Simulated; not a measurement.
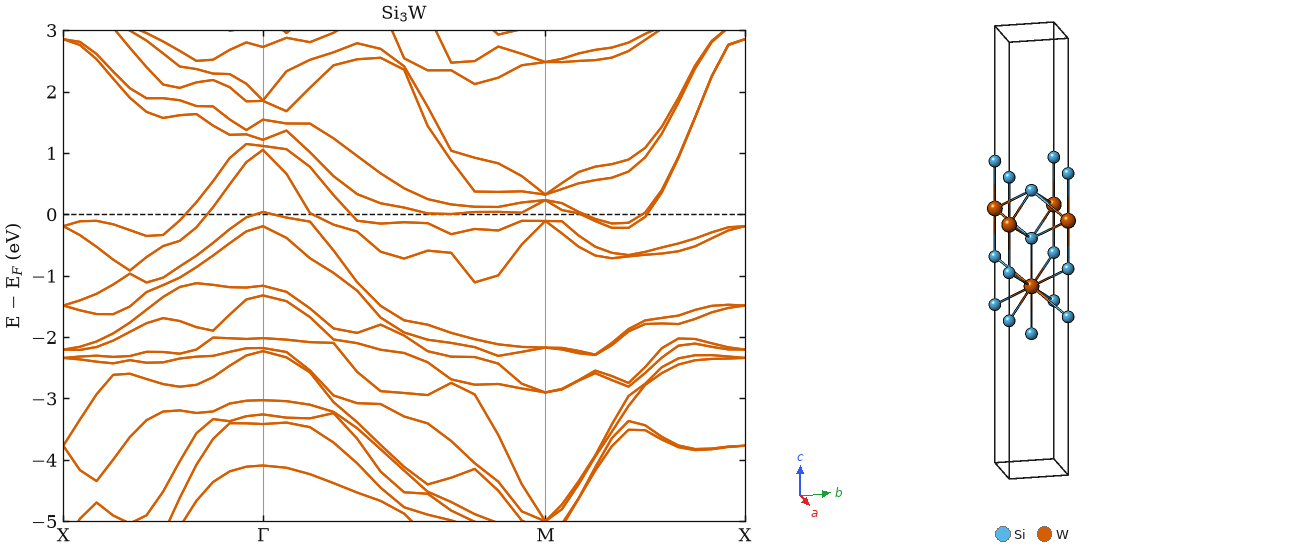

Band structure, beside the structure. Energies are counted from the Fermi level.

Input of the run:

```
crystal:
  lattice:
    - [3.2290359774, 0.0, 0.0]
    - [0.0, 3.2290359774, 0.0]
    - [0.0, 0.0, 24.1980200537]
  atoms:
    - { symbol: Si, position: [0.5, 0.5, 0.3094883629] }
    - { symbol: Si, position: [0.0, 0.0, 0.3620447482] }
    - { symbol: W, position: [0.5, 0.5, 0.4179286046] }
    - { symbol: Si, position: [0.0, 0.0, 0.472102697] }
    - { symbol: Si, position: [0.5, 0.5, 0.527897306] }
    - { symbol: W, position: [0.0, 0.0, 0.5820713936] }
    - { symbol: Si, position: [0.5, 0.5, 0.6379552492] }
    - { symbol: Si, position: [0.0, 0.0, 0.6905116385] }
basis:
  ecutwfc: 420
kpoints:
  mp_grid: { grid: [11, 11, 1] }
  band_path:
    path: [[0.5, 0, 0], [0, 0, 0], [0.5, 0.5, 0], [0.5, 0, 0]]
    npoints: 12
hamiltonian:
  xc: pbe
scf:
  occupations: { method: gaussian, width: 0.1 }
  n_extra_bands: 44
output:
  forces: true
  eigenvalues: true
  populations: true
  fatbands: true
  write_density: true
  write_potential: true
  elf: true
  volumetric_format: npy
magnetization:
  noncollinear: true
  spin_orbit: true
efield:
  axis: 3
  dipole_correction: true
  ramp_width: 0.04
```

Run as:
```bash
dft run input.yaml --threads 2 --pin off --max-ram 5120MiB --backend cpu --events-out ev --progress --plain --runs-dir out
```

Metal, semiconductor or insulator?

A metal: bands cross the Fermi level along this path.

On which lines of the path do bands cross the Fermi level?

Bands cross the Fermi level on every line of the path.

Which levels at M lie nearest to the Fermi level?

At M the nearest levels lie 0.11 eV below and 0.23 eV above the Fermi level.

A run of the PBE single point with spin-orbit coupling behind this (8 atoms in its input) took 2 min of wall time on 2 threads of AMD EPYC 9R45 (Zen 5), with a peak memory of 1.9 GiB. The host was shared, and the program was a development build.
